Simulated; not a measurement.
System: CuI, space group F-43m (No. 216).

Structure:
```xyz
2
Lattice="0.0000 3.0315 3.0315 3.0315 0.0000 3.0315 3.0315 3.0315 0.0000" Properties=species:S:1:pos:R:3 pbc="T T T"
Cu    4.5473    4.5473    4.5473
I     0.0000    0.0000    0.0000
```

Method: deformation of a crystal at fixed volume, lengths along the axis scaled against those across it, fractional coordinates fixed, by plane-wave density functional theory with PAW datasets, free energies less that of the undisturbed cell, pressure positive in compression; scalar-relativistic. Level: PBE, no spin polarisation.

wave cutoff 420 eV; k mesh 8×8×8; occupations Gaussian; smearing width 0.05 eV; k shift (0, 0, 0) (mesh steps); start as given; path tetragonal; axis direction (0, 0, 1) (Cartesian unit vector).

Describe the result: the energy change, pressure and gap on the k mesh against relative axial ratio. The relative axial ratio takes the values 0.650, 0.707, 0.780, 0.850, 0.920, 0.960, 1.000, 1.050, 1.100, 1.200, 1.300, 1.414, 1.500.

The energy change is 127 meV/atom at relative axial ratio 0.650 and 242 meV/atom at 1.500; the lowest computed point is at relative axial ratio 1.000 (0 meV/atom), in a single well. The pressure goes from −1.700 GPa at relative axial ratio 0.650 to −0.324 GPa at 1.500, not monotonically, with a high of 0.315 GPa at 1.000, and changes sign near 0.85 and 1.22. The gap on the k mesh stays open and runs from 0.858 eV at relative axial ratio 0.650 to 0.263 eV at 1.500, with its largest value, 1.121 eV, at 1.000.

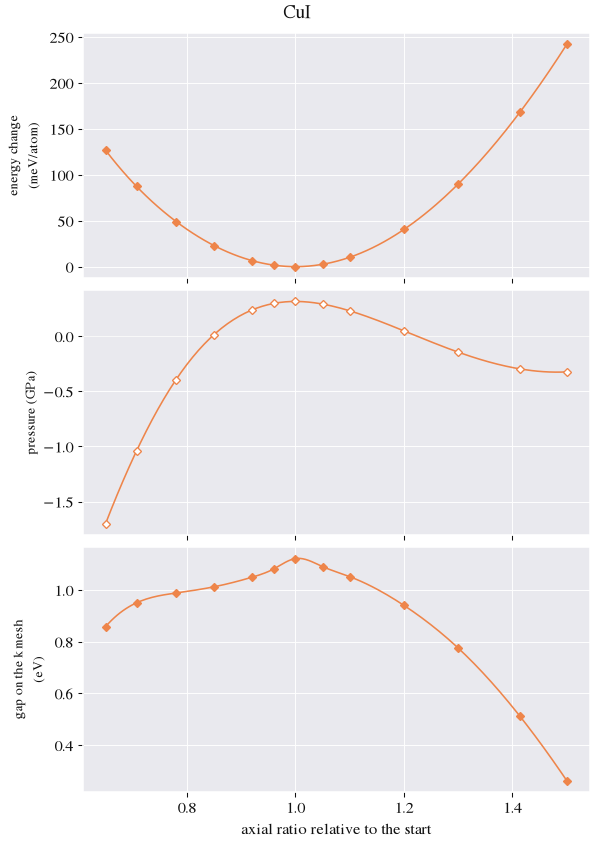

Limits of the calculation: reference crystal is not relaxed.

Timing: 13 of the runs behind this (PBE single point; inputs of 2 atoms) took 2.8 to 7.8 s of wall time each (median 5.8 s), on one thread of Arm Neoverse V2. Launch command: `dft run input.yaml --threads 1 --pin off --max-ram 2560MiB --backend cpu --events-out ev --progress --plain --runs-dir out`. The hosts were shared with other jobs. The program was a development build.
